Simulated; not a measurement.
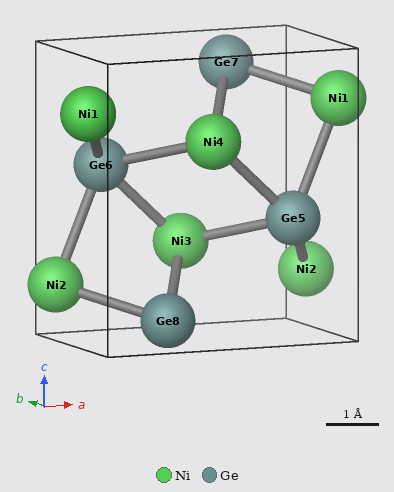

**Figure 1.** The structure as given in the input (ball-and-stick view of the cell of the calculation, set on other vectors, seen slightly off an axis; atoms are numbered from 1 in the order of the input). An atom can appear more than once, as a periodic image.

# NiGe: single-point calculation

- system: NiGe (Pnma, 8 atoms in the cell)
- method: DFT, PBEsol, plane waves, PAW, no spin polarisation

The structure derives from an entry of the Crystallography Open Database. Figures and captions count atoms from 1; the log counts them from 0 in places.

### Input file
```yaml
crystal:
  lattice:
    - [3.440016757, 0.0, 0.0]
    - [0.0, 5.3107948293, 0.0]
    - [0.0, 0.0, 5.7392574779]
  atoms:
    - { symbol: Ni, position: [0.25, 0.992986533, 0.1888713147] }
    - { symbol: Ni, position: [0.75, 0.007013467, 0.8111286853] }
    - { symbol: Ni, position: [0.75, 0.507013467, 0.6888713147] }
    - { symbol: Ni, position: [0.25, 0.492986533, 0.3111286853] }
    - { symbol: Ge, position: [0.25, 0.8116425483, 0.5883967028] }
    - { symbol: Ge, position: [0.75, 0.1883574517, 0.4116032972] }
    - { symbol: Ge, position: [0.75, 0.6883574517, 0.0883967028] }
    - { symbol: Ge, position: [0.25, 0.3116425483, 0.9116032972] }
basis:
  ecutwfc: 420
kpoints:
  mp_grid: { grid: [10, 7, 6] }
hamiltonian:
  xc: pbesol
scf:
  occupations: { method: gaussian, width: 0.1 }
  mixing: { preconditioner: resta }
output:
  forces: true
  eigenvalues: true
  stress: true
```

Machine: 4 threads of Intel Xeon (Granite Rapids), 32 GiB of memory available, shared host.

Launched with:
```bash
dft run input.yaml --threads 4 --pin off --max-ram 10240MiB --backend cpu --events-out ev --progress --plain --runs-dir out
```

### Output
```
Engine: dft, x86_64-unknown-linux-gnu
Pseudopotentials: kind: paw
Pseudopotential: Ni, paw, valence charge 18, recommended cutoff 420 eV (normal), Ni.paw
Pseudopotential: Ge, paw, valence charge 14, recommended cutoff 420 eV (normal), Ge.paw
Functional definition: PBEsol
  exchange = pbesol_x
  correlation = pbesol_c
Crystal: 8 atoms, lattice volume = 104.852 Å³
Basis set: ecut = 420 eV, 2045 PW (Γ), exchange–correlation on 48×72×80 points (8 copies of the dense FFT grid, shifted against one another)
Bands: 77, of which v1, the nominal top of the filled ones, is band 64 counted from 1 (63 counted from 0)
Symmetry: 8 space group operations
Space group: Pnma (ITA 62), of the structure as read, at distance tolerance 4.7e-5 Å
k-points: 96 of 420
Non-local potential: Ni, projectors of the file, l = 0: 3, l = 1: 2, l = 2: 3, l = 3: 1
Non-local potential: Ge, projectors of the file, l = 0: 2, l = 1: 2, l = 2: 3, l = 3: 1
PAW form: soft (Blöchl's): semilocal exchange-correlation on the pseudo side does not see the compensation charge
PAW frozen core: Ni, regenerated for the run's functional, and the local potential with it (the file was generated under x = pbe(κ = 0.804, μ = 0.2195149727645171), c = pbe(β = 0.06672455060314922))
PAW frozen core: Ge, regenerated for the run's functional, and the local potential with it (the file was generated under x = pbe(κ = 0.804, μ = 0.2195149727645171), c = pbe(β = 0.06672455060314922))
PAW one-centre angular grid: Ni, 590 points (default); XC on 64 Gauss nodes
PAW one-centre angular grid: Ge, 590 points (default); XC on 64 Gauss nodes
Initial density: superposition of atomic densities (neutral atoms: chi_scale 0, normalization atom), corrected by the library's trained network
Initial wavefunctions: pseudopotential atomic-orbital guess
Functional: x = pbesol(κ = 0.804, μ = 0.12345679012345678), c = pbesol(β = 0.046)
SCF iter   1: F=—  HF=-40236.901618 eV  |F-HF|=—  |Δ(HF+E_count)|=         —  Δρ=1.89e-2  dr2=2.19e-1  ethr=1.77e-3  ⟨swp⟩=5.2  Hψ=23629  notcnv=0  defer=203
preconditioner: resta → none: no Penn estimate of ε∞ (the spectrum reads as a metal's), so the residual is mixed unfiltered; type scf.mixing.eps_inf to filter at a value of your own  [metal: Δε(μ)=0.029 eV  Ē_g=16.923 eV  σ=0.100 eV  W_gap=0.16  ℏωp=35.5 eV]
SCF iter   2: F=—  HF=-40237.094755 eV  |F-HF|=—  |Δ(HF+E_count)|=   1.93e-1  Δρ=4.83e-2  dr2=1.75e0  ethr=1.71e-4  ⟨swp⟩=2.0  Hψ=15394  notcnv=0  defer=542
SCF iter   3: F=—  HF=-40236.871238 eV  |F-HF|=—  |Δ(HF+E_count)|=   2.24e-1  Δρ=2.99e-3  dr2=4.93e-3  ethr=1.71e-4  ⟨swp⟩=2.1  Hψ=13329  notcnv=0  defer=542
SCF iter   4: F=—  HF=-40236.870729 eV  |F-HF|=—  |Δ(HF+E_count)|=   5.10e-4  Δρ=7.52e-4  dr2=1.89e-4  ethr=3.85e-6  ⟨swp⟩=1.6  Hψ=9594  notcnv=0  defer=512
SCF iter   5: F=—  HF=-40236.870739 eV  |F-HF|=—  |Δ(HF+E_count)|=   1.05e-5  Δρ=1.71e-4  dr2=1.87e-5  ethr=1.48e-7  ⟨swp⟩=2.5  Hψ=12810  notcnv=0  defer=512
SCF iter   6: F=—  HF=-40236.870745 eV  |F-HF|=—  |Δ(HF+E_count)|=   5.93e-6  Δρ=1.90e-5  dr2=3.35e-7  ethr=1.46e-8  ⟨swp⟩=2.0  Hψ=8357  notcnv=0  defer=512
SCF iter   7: F=-40236.870745 eV  HF=-40236.870745 eV  |F-HF|=7.18e-9  |Δ(HF+E_count)|=   9.90e-8  Δρ=4.35e-6  dr2=1.30e-8  ethr=7.81e-11  ⟨swp⟩=8.8  Hψ=32829  notcnv=0
SCF 1 converged in 7 iterations: F = -40236.870745 eV  dr2 = 1.30e-8
  greatest PAW one-centre occupation: 1.001 electrons in one spin orbital (limit 2), on the Ni atom at site 1 (counted from 0), in its partial waves of l = 1
SCF converged after 7 iterations
Free energy (F): -40236.870745 eV
Harris-Foulkes:  -40236.870745 eV  (|F-HF|=7.18e-9)
Internal energy: -40236.862642 eV  (E = F + TS)
E sigma→0 (E₀):  -40236.866693 eV
Entropy (-TS):   -0.008103 eV (-1.013 meV/atom)
Fermi energy:    15.801754 eV
--- Per-component energies (eV) ---
  E_band       = -1532.453868
  E_kinetic    = 1594.069382
  E_local      = -23212.819718  (includes V_loc(G=0)·N_el)
  E_nonlocal   = 4235.477771
  E_hartree    = 9960.782760
  E_xc         = -644.286651
  E_vxc        = -704.955724  (∫ρ·V_xc dr)
  E_paw        = -14306.581418  (= ΣΔE_a)
  E_vpaw       = -3365.783237  (= ΣTr[D̂ρ^β])
  E_aug_tail   = 0.003348  (compensation charges beyond the density's cutoff)
  E_ewald      = -17867.969016
  E_core_change = 4.460900  (= ΣΔE_core)
  E_smearing   = -0.008103  (= −TS)
  E_closure    = -0.000000  (closes the sum)
  Σ components = -40236.870745   (vs F -40236.870745, Δ=0.00e0)
--- Forces (eV/Å), atoms counted from 1 ---
  atom   1  Ni     0.00000000     0.00328874     0.00585544
  atom   2  Ni     0.00000000    -0.00328874    -0.00585544
  atom   3  Ni     0.00000000    -0.00328874     0.00585544
  atom   4  Ni     0.00000000     0.00328874    -0.00585544
  atom   5  Ge     0.00000000    -0.00211057    -0.00147696
  atom   6  Ge     0.00000000     0.00211057     0.00147696
  atom   7  Ge     0.00000000     0.00211057    -0.00147696
  atom   8  Ge     0.00000000    -0.00211057     0.00147696
  max |Σ_I F_I| component: 4.34e-18 eV/Å
--- Stress (GPa, compression-positive) ---
       -0.291747       0.000000       0.000000
        0.000000       0.194520       0.000000
        0.000000       0.000000       0.014288
  P = ⅓ Tr σ = -0.0276 GPa (-0.276 kbar)
--- Band table (eV; the first three rows and the last of 96) ---
  k-point 0: bands = ["-87.4844", "-87.4818", "-87.4814", "-87.4788", "-48.0742", "-48.0695", "-48.0624", "-48.0499", "-48.0445", "-48.0391", "-48.0384", "-48.0355", "-48.0271", "-48.0235", "-48.0125", "-48.0107", "-8.8781", "-8.8640", "-8.8554", "-8.8536", "-8.8370", "-8.8162", "-8.8150", "-8.8105", "-8.8007", "-8.7972", "-8.7968", "-8.7875", "-8.7857", "-8.7805", "-8.7782", "-8.7684", "-8.7677", "-8.7636", "-8.7633", "-8.7611", "2.6104", "5.9281", "6.9789", "7.2532", "9.3455", "9.9381", "11.7512", "12.0590", "12.1648", "12.2240", "12.3532", "12.5355", "12.6056", "12.9972", "13.0937", "13.2290", "13.3881", "13.6565", "13.7573", "13.8340", "13.9281", "13.9307", "14.0183", "14.0469", "14.1295", "14.7299", "14.8116", "14.9426", "16.5275", "16.6063", "19.7783", "19.8909", "20.2137", "20.4726", "20.6247", "21.6932", "22.4659", "22.5801", "23.1148", "23.1942", "25.1714"]
  k-point 1: bands = ["-87.4843", "-87.4823", "-87.4809", "-87.4789", "-48.0740", "-48.0700", "-48.0616", "-48.0512", "-48.0435", "-48.0389", "-48.0387", "-48.0358", "-48.0268", "-48.0237", "-48.0124", "-48.0108", "-8.8772", "-8.8650", "-8.8551", "-8.8533", "-8.8362", "-8.8182", "-8.8143", "-8.8083", "-8.8020", "-8.7966", "-8.7962", "-8.7864", "-8.7850", "-8.7823", "-8.7767", "-8.7709", "-8.7696", "-8.7630", "-8.7629", "-8.7612", "2.7324", "5.3440", "7.3117", "7.3769", "9.2341", "10.3737", "11.3859", "12.0537", "12.1763", "12.2003", "12.2530", "12.6116", "12.6443", "13.0394", "13.0910", "13.1755", "13.4057", "13.6862", "13.7314", "13.7725", "13.7731", "13.8811", "13.9847", "14.0400", "14.3734", "14.5920", "14.9666", "15.2265", "16.8329", "16.8329", "18.8957", "19.7520", "20.1609", "20.2917", "20.6062", "21.6987", "22.5667", "22.6707", "23.3058", "23.3755", "24.9509"]
  k-point 2: bands = ["-87.4840", "-87.4830", "-87.4802", "-87.4792", "-48.0733", "-48.0712", "-48.0594", "-48.0538", "-48.0419", "-48.0394", "-48.0384", "-48.0366", "-48.0260", "-48.0242", "-48.0121", "-48.0111", "-8.8745", "-8.8675", "-8.8542", "-8.8529", "-8.8335", "-8.8231", "-8.8122", "-8.8051", "-8.8026", "-8.7956", "-8.7950", "-8.7875", "-8.7835", "-8.7833", "-8.7756", "-8.7739", "-8.7725", "-8.7641", "-8.7623", "-8.7614", "3.0943", "4.4613", "7.4709", "7.7092", "9.2758", "10.5437", "11.2036", "11.9983", "12.1895", "12.2880", "12.3195", "12.6349", "12.8067", "13.0758", "13.1202", "13.1502", "13.3082", "13.4130", "13.6233", "13.6605", "13.7929", "13.8902", "14.0063", "14.1520", "14.3335", "14.5917", "15.1084", "15.9901", "16.6497", "17.5778", "17.8813", "19.2167", "19.5340", "20.4670", "21.2048", "21.6896", "22.4005", "22.7435", "23.2005", "23.5452", "24.7335"]
  k-point 95: bands = ["-87.4818", "-87.4818", "-87.4812", "-87.4812", "-48.0658", "-48.0658", "-48.0644", "-48.0644", "-48.0352", "-48.0352", "-48.0318", "-48.0318", "-48.0276", "-48.0276", "-48.0230", "-48.0230", "-8.8596", "-8.8596", "-8.8592", "-8.8592", "-8.8233", "-8.8233", "-8.8161", "-8.8161", "-8.7910", "-8.7910", "-8.7909", "-8.7909", "-8.7774", "-8.7774", "-8.7739", "-8.7739", "-8.7608", "-8.7608", "-8.7601", "-8.7601", "6.6178", "6.6178", "6.7664", "6.7664", "9.4077", "9.4077", "9.7988", "9.7988", "12.5177", "12.5177", "12.5324", "12.5324", "12.7454", "12.7454", "12.8719", "12.8719", "13.4741", "13.4741", "13.5336", "13.5336", "13.9151", "13.9151", "13.9577", "13.9577", "14.1936", "14.1936", "14.2048", "14.2048", "18.0690", "18.0690", "18.3066", "18.3066", "19.1345", "19.1345", "19.3728", "19.3728", "21.4401", "21.4401", "22.0644", "22.0644", "23.3298"]
```

### Key numbers

- outcome: converged
- space group (tolerance 0.01 Å): Pnma (62)
- electrons treated: 128
- free energy: −40236.8707 eV
- Fermi energy: 15.802 eV
- gap on the k-point mesh: none (metallic)
- pressure: −0.03 GPa
- largest force (length of the vector): 0.007 eV/Å
- wall time: 4.8 s (CPU time 18 s)
- peak memory: 0.92 GiB

Settings chosen away from the usual ones: scf.mixing.preconditioner set to resta. The run has no spin polarisation, so a magnetic state may lie lower.
